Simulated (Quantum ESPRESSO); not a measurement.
# Angle-resolved view of bilayer H-MoS2, part 2 of 6

How far below the vacuum do the levels of bilayer H-MoS2 lie, and where along the normal do they sit?

What experiments report for this system:
- Band energy, splitting of the two upper valence bands at Gamma (interlayer coupling of S pz): 720 meV (static ARPES, 80 eV photons; epitaxial bilayer on Ag(111); 70 K; Bilayer supported on metallic Ag(111), not freestanding). “Momentum-resolved linear dichroism in bilayer MoS2”, 2019, arxiv:1910.01848.
- Spin–orbit splitting, A-B exciton energy separation at K, 2H bilayer (includes interlayer coupling): 180 meV (photoluminescence; exfoliated natural bilayer encapsulated in hBN; 5 K; exciton energy difference including interlayer coupling, not pure spin-orbit splitting; disagrees with the paper's quoted A and B energies (140 meV)). “The optical response of artificially twisted MoS2 bilayers”, 2021, pmc:8382769.
- Band energy, upper valence subband at Gamma (VB maximum), binding energy against Fermi level (approximate): 1.3 eV (ARPES; MBE-grown, nominal 1.4 ML, bilayer growth on graphene/Ir(111); 20 K; Mixed-thickness sample (1.4 ML total coverage); relative to the substrate-dependent Fermi level). “Narrow photoluminescence peak of epitaxial MoS2 on graphene/Ir(111)”, 2018, arxiv:1809.01886.

Quantum ESPRESSO 7.5; DFT, PBEsol, plane waves, ultrasoft GBRV pseudopotentials, scalar-relativistic (the session's first sound run).

So far: Starting point; Projected DOS and spectra.

### Step 3. Relaxing the atoms

System of this step: MoS2. The cell holds 6 atoms: 4 S and 2 Mo. Its edges and angles: a = 3.169 Å, b = 3.169 Å, c = 24.292 Å, α = 90.0°, β = 90.0°, γ = 120.0°. It derives from MoS2. How the cell was made: sheets cut from a layered crystal; 2 sheets. Regions: L1, 1 atom (1 S); L2, 1 atom (1 Mo); L3, 1 atom (1 S); rest, 3 atoms (2 S and 1 Mo). Vacuum lies along c.

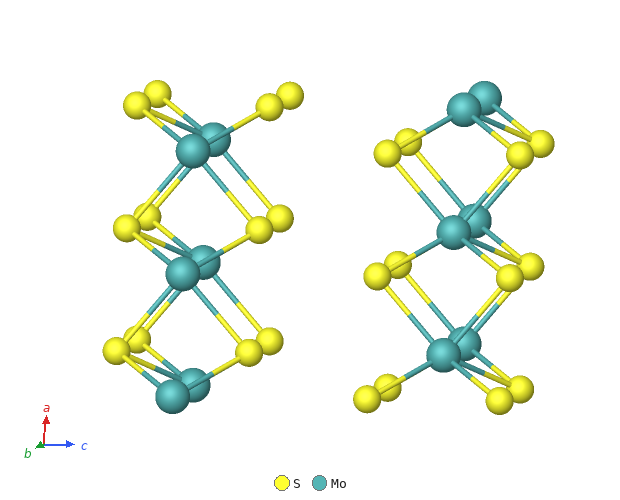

The cell of this step (sulfur yellow, molybdenum teal). 3×2×1 cells are drawn.

The cut or typed positions aren't at rest, and spectra shift with geometry, so the relaxation comes first. A dispersion term is on, which sets the spacing of the sheets.

Input file relax.in:

```
&control
  calculation = 'relax'
  prefix = 'pes'
  outdir = './tmp'
  pseudo_dir = './pp'
  tprnfor = .true.
  nstep = 45
  forc_conv_thr = 0.00117
/
&system
  ibrav = 0
  nat = 6
  ntyp = 2
  ecutwfc = 40.0
  ecutrho = 200.0
  occupations = 'smearing'
  nbnd = 34
  smearing = 'fd'
  degauss = 0.00147
  vdw_corr = 'dft-d3'
  dftd3_version = 4
/
&electrons
  conv_thr = 3.6e-08
  mixing_beta = 0.3
  electron_maxstep = 120
  mixing_mode = 'local-TF'
/
&ions
/
ATOMIC_SPECIES
S 32.0600 s_pbesol_v1.4.uspp.F.UPF
Mo 95.9500 mo_pbesol_v1.uspp.F.UPF
CELL_PARAMETERS angstrom
 3.169000000 0.000000000 0.000000000
 -1.584500000 2.744434505 0.000000000
 0.000000000 0.000000000 24.292296000
ATOMIC_POSITIONS crystal
S 0.333333333 0.666666667 0.691260143
Mo 0.666666667 0.333333333 0.626830333
S 0.333333333 0.666666667 0.562400524
S 0.666666667 0.333333333 0.437599476
Mo 0.333333333 0.666666667 0.373169667
S 0.666666667 0.333333333 0.308739857
K_POINTS automatic
12 12 1 0 0 0
```

The run is started by

```sh
$ OMP_NUM_THREADS=1 mpirun -n 4 pw.x -nk 4 -in relax.in > relax.out
```

The log of the run:

```text
[banner, memory and clock lines left out]
Program PWSCF v.7.5 starts

          URL

     Message from routine setup:
     using ibrav=0 with symmetry is DISCOURAGED, use correct ibrav instead

     G-vector sticks info

     bravais-lattice index     =            0
     lattice parameter (alat)  =       5.9885  a.u.
     unit-cell volume          =    1425.7398 (a.u.)^3
     number of atoms/cell      =            6
     number of atomic types    =            2
     number of electrons       =        52.00
     number of Kohn-Sham states=           34
     kinetic-energy cutoff     =      40.0000  Ry
     charge density cutoff     =     200.0000  Ry
     scf convergence threshold =      3.6E-08
     mixing beta               =       0.3000
     number of iterations used =            8  local-TF  mixing
     energy convergence thresh.=      1.0E-04
     force convergence thresh. =      1.2E-03
     Exchange-correlation= SLA  PW   PSX  PSC
                           (   1   4  10   8   0   0   0)
     nstep                     =           45

     celldm(1)=   5.988542  celldm(2)=   0.000000  celldm(3)=   0.000000
     celldm(4)=   0.000000  celldm(5)=   0.000000  celldm(6)=   0.000000

     crystal axes: (cart. coord. in units of alat)
               a(1) = (   1.000000   0.000000   0.000000 )
               a(2) = (  -0.500000   0.866025   0.000000 )
               a(3) = (   0.000000   0.000000   7.665603 )

     reciprocal axes: (cart. coord. in units 2 pi/alat)
               b(1) = (  1.000000  0.577350 -0.000000 )
               b(2) = (  0.000000  1.154701  0.000000 )
               b(3) = (  0.000000 -0.000000  0.130453 )

     PseudoPot. # 1 for S  read from file:
     ./pp/s_pbesol_v1.4.uspp.F.UPF
     Pseudo is Ultrasoft + core correction, Zval =  6.0
     Generated by new atomic code, or converted to UPF format
     Using radial grid of  907 points,  6 beta functions with:
                l(1) =   0
                l(2) =   0
                l(3) =   1
                l(4) =   1
                l(5) =   2
                l(6) =   2
     Q(r) pseudized with  8 coefficients,  rinner =    1.300   1.300   1.300
                                                       1.300   1.300

     PseudoPot. # 2 for Mo read from file:
     ./pp/mo_pbesol_v1.uspp.F.UPF
     Pseudo is Ultrasoft + core correction, Zval = 14.0
     Generated by new atomic code, or converted to UPF format
     Using radial grid of  889 points,  6 beta functions with:
                l(1) =   0
                l(2) =   0
                l(3) =   1
                l(4) =   1
                l(5) =   2
                l(6) =   2
     Q(r) pseudized with  6 coefficients,  rinner =    1.000   1.000   1.000
                                                       1.000   1.000

     atomic species   valence    mass     pseudopotential
     S                 6.00    32.06000     S ( 1.00)
     Mo               14.00    95.95000     Mo( 1.00)

     12 Sym. Ops., with inversion, found

   Cartesian axes

     site n.     atom                  positions (alat units)
         1        S      tau(   1) = (  -0.0000000   0.5773503   5.2989258  )
         2        Mo     tau(   2) = (   0.5000000   0.2886751   4.8050325  )
         3        S      tau(   3) = (  -0.0000000   0.5773503   4.3111392  )
         4        S      tau(   4) = (   0.5000000   0.2886751   3.3544639  )
         5        Mo     tau(   5) = (  -0.0000000   0.5773503   2.8605705  )
         6        S      tau(   6) = (   0.5000000   0.2886751   2.3666772  )

     DFT-D3 Dispersion Correction (3-body terms):
       Reference C6 values for interpolation:

         atom   Coordination number   C6
         S          0.000           268.01
         S          0.995           261.99
         S          1.990           251.62
         Mo         0.000          1691.79
         Mo         1.942          1004.01
         Mo        11.056           674.22

       Values used:

         atom   Coordination number  R0_AB[au]  C6      C8
         S          3.710            3.128    251.62  12327.25
         Mo        10.067            3.547    674.22  77634.20
         S          3.795            3.128    251.62  12327.25
         S          3.795            3.128    251.62  12327.25
         Mo        10.067            3.547    674.22  77634.20
         S          3.710            3.128    251.62  12327.25

         Molecular C6 ( Ry / a.u.^6 ) =     13294.63

     number of k points=    19  Fermi-Dirac smearing, width (Ry)=  0.0015
                       cart. coord. in units 2pi/alat
        k(    1) = (   0.0000000   0.0000000   0.0000000), wk =   0.0138889
        k(    2) = (   0.0000000   0.0962250   0.0000000), wk =   0.0833333
        k(    3) = (   0.0000000   0.1924501   0.0000000), wk =   0.0833333
        k(    4) = (   0.0000000   0.2886751   0.0000000), wk =   0.0833333
        k(    5) = (   0.0000000   0.3849002   0.0000000), wk =   0.0833333
        k(    6) = (   0.0000000   0.4811252   0.0000000), wk =   0.0833333
        k(    7) = (   0.0000000  -0.5773503   0.0000000), wk =   0.0416667
        k(    8) = (   0.0833333   0.1443376   0.0000000), wk =   0.0833333
        k(    9) = (   0.0833333   0.2405626   0.0000000), wk =   0.1666667
        k(   10) = (   0.0833333   0.3367877   0.0000000), wk =   0.1666667
        k(   11) = (   0.0833333   0.4330127   0.0000000), wk =   0.1666667
        k(   12) = (   0.0833333   0.5292377   0.0000000), wk =   0.1666667
        k(   13) = (   0.1666667   0.2886751   0.0000000), wk =   0.0833333
        k(   14) = (   0.1666667   0.3849002   0.0000000), wk =   0.1666667
        k(   15) = (   0.1666667   0.4811252   0.0000000), wk =   0.1666667
        k(   16) = (   0.1666667   0.5773503   0.0000000), wk =   0.0833333
        k(   17) = (   0.2500000   0.4330127   0.0000000), wk =   0.0833333
        k(   18) = (   0.2500000   0.5292377   0.0000000), wk =   0.1666667
        k(   19) = (   0.3333333   0.5773503   0.0000000), wk =   0.0277778

     Dense  grid:    68241 G-vectors     FFT dimensions: (  27,  27, 216)

     Smooth grid:    48473 G-vectors     FFT dimensions: (  25,  25, 192)

     Initial potential from superposition of free atoms

     starting charge      51.9979, renormalised to      52.0000

     negative rho (up, down):  2.849E-03 0.000E+00
     Starting wfcs are   42 randomized atomic wfcs

     per-process dynamical memory:    70.1 Mb

     Self-consistent Calculation

     iteration #  1     ecut=    40.00 Ry     beta= 0.30
     Davidson diagonalization with overlap
[...]
smearing contrib. (-TS)   =      -0.00000000 Ry
     internal energy E=F+TS    =    -375.27477117 Ry

     The total energy is F=E-TS. E is the sum of the following terms:
     one-electron contribution =   -2553.38908077 Ry
     hartree contribution      =    1283.54338264 Ry
     xc contribution           =     -72.02622285 Ry
     ewald contribution        =     966.72401494 Ry
     DFT-D3 Dispersion         =      -0.12686513 Ry

     convergence has been achieved in  10 iterations

[...]
Forces acting on atoms (cartesian axes, Ry/au):

[...]
atom    5 type  2   force =     0.00000000   -0.00000000    0.00160044
     atom    6 type  1   force =     0.00000000    0.00000000   -0.00146396

     Total force =     0.007129     Total SCF correction =     0.000023
     Energy error            =      1.9E-04 Ry
     Gradient error          =      4.6E-03 Ry/Bohr

     number of scf cycles    =  10
     number of bfgs steps    =   9

     energy             old  =    -375.2745834592 Ry
     energy             new  =    -375.2747711717 Ry

     CASE: energy            _new < energy            _old

     new trust radius        =       0.0335811621 bohr
     new conv_thr            =       0.0000000007 Ry

ATOMIC_POSITIONS (crystal)
[...]
Mo               0.3333333330        0.6666666670        0.3752518867
S                0.6666666670        0.3333333330        0.3118008024

     XML data file
     NEW-OLD atomic charge density approx. for the potential

[...]
per-process dynamical memory:    93.0 Mb

     Self-consistent Calculation

[...]
total energy              =    -375.27503767 Ry
     estimated scf accuracy    <       0.00000022 Ry

     iteration #  7     ecut=    40.00 Ry     beta= 0.30
     Davidson diagonalization with overlap
     ethr =  4.30E-10,  avg # of iterations =  2.1

[...]
total energy              =    -375.27503770 Ry
     estimated scf accuracy    <       0.00000003 Ry

     iteration #  8     ecut=    40.00 Ry     beta= 0.30
     Davidson diagonalization with overlap
     ethr =  6.25E-11,  avg # of iterations =  3.8

[...]
total energy              =    -375.27503771 Ry
     estimated scf accuracy    <          6.7E-09 Ry

     iteration #  9     ecut=    40.00 Ry     beta= 0.30
     Davidson diagonalization with overlap
     ethr =  1.30E-11,  avg # of iterations =  3.1

     negative rho (up, down):  3.177E-03 0.000E+00

     total energy              =    -375.27503771 Ry
     estimated scf accuracy    <          2.1E-09 Ry

     iteration # 10     ecut=    40.00 Ry     beta= 0.30
     Davidson diagonalization with overlap
     ethr =  4.13E-12,  avg # of iterations =  2.4

     negative rho (up, down):  3.177E-03 0.000E+00

     total energy              =    -375.27503771 Ry
     estimated scf accuracy    <          8.1E-10 Ry

     iteration # 11     ecut=    40.00 Ry     beta= 0.30
     Davidson diagonalization with overlap
     ethr =  1.56E-12,  avg # of iterations =  1.9

     negative rho (up, down):  3.185E-03 0.000E+00

     End of self-consistent calculation

[...]
k = 0.0000-0.5774 0.0000 (  6068 PWs)   bands (ev):

[...]
k = 0.0833 0.5292 0.0000 (  6107 PWs)   bands (ev):

[...]
6.4351   6.6866

          k = 0.1667 0.2887 0.0000 (  6080 PWs)   bands (ev):

[...]
6.4312   6.6811

          k = 0.1667 0.3849 0.0000 (  6086 PWs)   bands (ev):

[...]
6.6054   6.9701

          k = 0.1667 0.4811 0.0000 (  6122 PWs)   bands (ev):

[...]
6.5843   6.9927

          k = 0.1667 0.5774 0.0000 (  6130 PWs)   bands (ev):

[...]
6.5621   6.9295

          k = 0.2500 0.4330 0.0000 (  6130 PWs)   bands (ev):

[...]
6.7707   7.1530

          k = 0.2500 0.5292 0.0000 (  6146 PWs)   bands (ev):

   -58.4850 -58.4850 -32.8176 -32.8176 -32.6944 -32.6944 -32.6229 -32.6229
    -9.8654  -9.8202  -9.7239  -9.6947  -3.2270  -3.1402  -2.9447  -2.8352
    -1.8061  -1.5974  -1.2140  -1.0422  -0.8764  -0.6608   0.1983   0.4387
     1.9364   2.0273   4.1200   4.1687   5.1340   5.5448   5.5992   5.7555
     6.9309   7.2008

          k = 0.3333 0.5774 0.0000 (  6180 PWs)   bands (ev):

   -58.4837 -58.4837 -32.7886 -32.7886 -32.7401 -32.7400 -32.6202 -32.6202
    -9.7599  -9.7599  -9.6698  -9.6698  -3.3799  -3.2848  -2.4969  -2.4969
    -2.0283  -1.8816  -1.4266  -1.4266  -0.6872  -0.6872   0.1677   0.1677
     2.1355   2.2292   3.8791   3.8791   5.0311   5.6216   5.8625   5.8625
     7.2022   7.2022

     the Fermi energy is     3.2690 ev

!    total energy              =    -375.27503771 Ry
     estimated scf accuracy    <          5.5E-10 Ry
     smearing contrib. (-TS)   =      -0.00000000 Ry
     internal energy E=F+TS    =    -375.27503771 Ry

     The total energy is F=E-TS. E is the sum of the following terms:
     one-electron contribution =   -2571.28443052 Ry
     hartree contribution      =    1292.49063597 Ry
     xc contribution           =     -72.03079548 Ry
     ewald contribution        =     975.67682798 Ry
     DFT-D3 Dispersion         =      -0.12727567 Ry

     convergence has been achieved in  11 iterations

     negative rho (up, down):  3.185E-03 0.000E+00

     Forces acting on atoms (cartesian axes, Ry/au):

     atom    1 type  1   force =     0.00000000    0.00000000    0.00206569
     atom    2 type  2   force =     0.00000000    0.00000000   -0.00148546
     atom    3 type  1   force =     0.00000000    0.00000000   -0.00480222
     atom    4 type  1   force =    -0.00000000    0.00000000    0.00480222
     atom    5 type  2   force =     0.00000000    0.00000000    0.00148546
     atom    6 type  1   force =    -0.00000000   -0.00000000   -0.00206569

     Total force =     0.007686     Total SCF correction =     0.000028
     Energy error            =      2.7E-04 Ry
     Gradient error          =      4.8E-03 Ry/Bohr

     number of scf cycles    =  11
     number of bfgs steps    =  10

     energy             old  =    -375.2747711717 Ry
     energy             new  =    -375.2750377091 Ry

     CASE: energy            _new < energy            _old

     new trust radius        =       0.0503717432 bohr
     new conv_thr            =       0.0000000010 Ry

ATOMIC_POSITIONS (crystal)
S                0.3333333330        0.6666666670        0.6871019123
Mo               0.6666666670        0.3333333330        0.6236805730
S                0.3333333330        0.6666666670        0.5602562355
S                0.6666666670        0.3333333330        0.4397437645
Mo               0.3333333330        0.6666666670        0.3763194270
S                0.6666666670        0.3333333330        0.3128980877

     XML data file
     NEW-OLD atomic charge density approx. for the potential

     negative rho (up, down):  2.847E-03 0.000E+00

     per-process dynamical memory:    93.0 Mb

     Self-consistent Calculation

     iteration #  1     ecut=    40.00 Ry     beta= 0.30
     Davidson diagonalization with overlap
     ethr =  1.00E-06,  avg # of iterations =  8.7

     negative rho (up, down):  2.860E-03 0.000E+00

     total energy              =    -375.27544334 Ry
     estimated scf accuracy    <       0.00076038 Ry

     iteration #  2     ecut=    40.00 Ry     beta= 0.30
     Davidson diagonalization with overlap
     ethr =  1.46E-06,  avg # of iterations =  1.0

     negative rho (up, down):  2.899E-03 0.000E+00

     total energy              =    -375.27535309 Ry
     estimated scf accuracy    <       0.00043513 Ry

     iteration #  3     ecut=    40.00 Ry     beta= 0.30
     Davidson diagonalization with overlap
     ethr =  8.37E-07,  avg # of iterations =  1.0

     negative rho (up, down):  2.877E-03 0.000E+00

     total energy              =    -375.27538887 Ry
     es
```

It took 3.1 min on 4 MPI ranks of AMD EPYC 9R45, shared host.

The steps of the relaxation:

```tsv
step	energy less that of the first step (eV)	largest force (eV/Å)
1	0.0000	0.3977
2	-0.0085	0.2597
3	-0.0132	0.1170
4	-0.0143	0.0603
5	-0.0146	0.0734
6	-0.0150	0.0825
7	-0.0157	0.0911
8	-0.0169	0.0999
9	-0.0186	0.1089
10	-0.0212	0.1170
11	-0.0248	0.1235
12	-0.0296	0.1258
13	-0.0349	0.1107
14	-0.0364	0.0672
15	-0.0371	0.0539
16	-0.0373	0.0377
17	-0.0374	0.0188
```

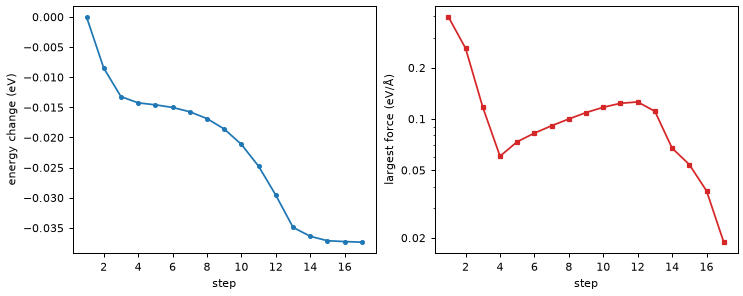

Energy and largest force along the relaxation.

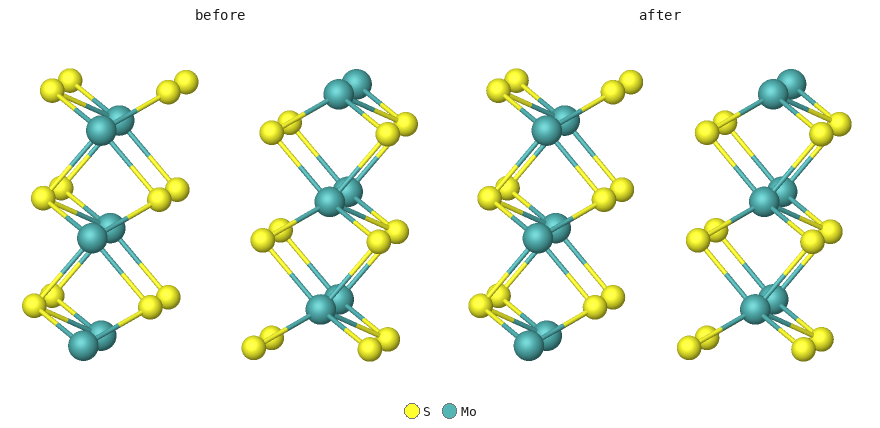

Before and after, at one scale.

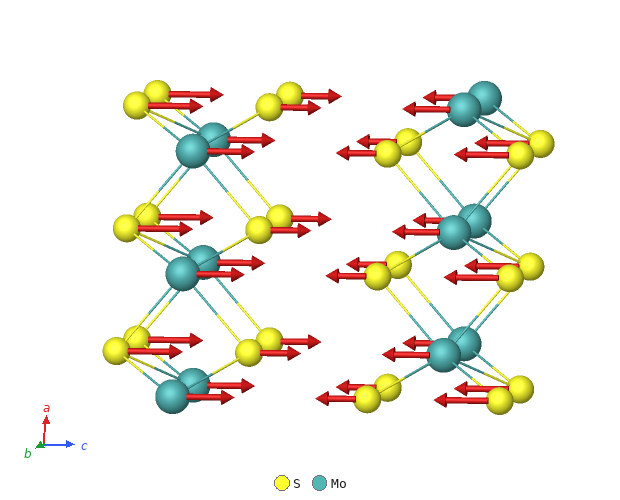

Displacements in the relaxation, exaggerated; the longest in the cell stands for 0.17 Å. 3×2×1 cells are drawn.

The atoms that moved most (Å):

```tsv
atom	dx	dy	dz	length
S1	0.000	0.000	-0.170	0.170
S6	0.000	0.000	0.170	0.170
Mo5	0.000	0.000	0.148	0.148
Mo2	0.000	0.000	-0.148	0.148
S4	0.000	0.000	0.126	0.126
S3	0.000	0.000	-0.126	0.126
```

The relaxed structure:

```xyz
6
Lattice="3.1690 0.0000 0.0000 -1.5845 2.7444 0.0000 0.0000 0.0000 24.2923" Properties=species:S:1:pos:R:3
S     0.0000    1.8296   16.6218
Mo    1.5845    0.9148   15.0788
S     0.0000    1.8296   13.5360
S     1.5845    0.9148   10.7563
Mo    0.0000    1.8296    9.2135
S     1.5845    0.9148    7.6705
```

Numbers from this step:

- free energy: -5105.8896 eV
- Fermi energy: 3.411 eV
- gap on the k-mesh: 0.9119 eV

The relaxation ends 6.2 meV an atom lower, with a largest force of 0.019 eV/Å.

(Continued in part 3 of 6.)

[Logs are printed without paths, hosts, clocks, repeated set-up lines and the standing remarks that a program may print on its own settings, such as how far it seeks lower states.]

[Hosts, paths, dates, database ids (printed as entryN), source tags and the programs' standing remarks are cut or masked in the printed files.]

[Maps of the electrostatic potential energy from the unnamed code leave out the sawtooth potential of an applied field or a dipole correction, so their vacuum need not be flat; work functions include it.]
